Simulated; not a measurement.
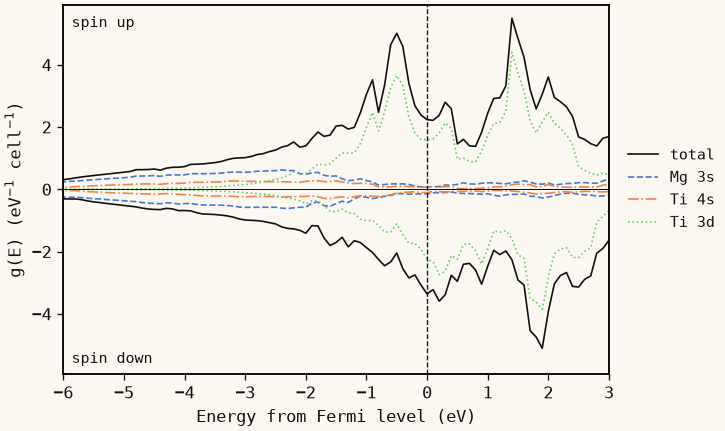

Density of states. Energies are counted from the Fermi level. The partial curves are projected on Löwdin-orthogonalised atomic shells. Spin-down states are drawn negative.

System: Mg2Ti, space group Cmcm (No. 63), 6 atoms in the cell.

Space group Cmcm (No. 63). a = 2.994 Å, b = 16.678 Å, c = 4.927 Å, α = 90.00°, β = 90.00°, γ = 90.00°
| atom | site | symmetry | x | y | z |
| --- | --- | --- | --- | --- | --- |
| Mg | 4c | m2m | 0.0000 | 0.7884 | 0.2500 |
| Mg | 4c | m2m | 0.5000 | 0.6104 | 0.2500 |
| Ti | 4c | m2m | 0.5000 | 0.9566 | 0.2500 |

Level of theory: DFT PBEsol, scalar-relativistic, plane waves, PAW, spin-polarised, 12×12×8 k mesh, 420 eV cutoff.

### Metal or insulator, and how many states lie at the Fermi level?

It is a metal. The density of states at the Fermi level is about 5.6 per eV and cell (mean within 0.25 eV), or 0.93 per atom.

### What carries the states at the Fermi level?

By projected weight, the states within 0.3 eV of the Fermi level are Ti 3d almost alone; the projections cover about 75 % of the total there.

### How spin-polarised are the states at the Fermi level?

At the Fermi level spin up gives about 2.4 and spin down about 3.2 states per eV, a polarisation (up − down)/(up + down) of about −0.1.

Cost: the PBEsol single point behind this (6 atoms in its input) needed 9.8 min (wall time) on one thread of Arm Neoverse V1. Launch command: `dft run input.yaml --threads 1 --pin off --max-ram 2560MiB --backend cpu --events-out ev --progress --plain --runs-dir out`. The host was shared, so the time is rough. The program was a development build.
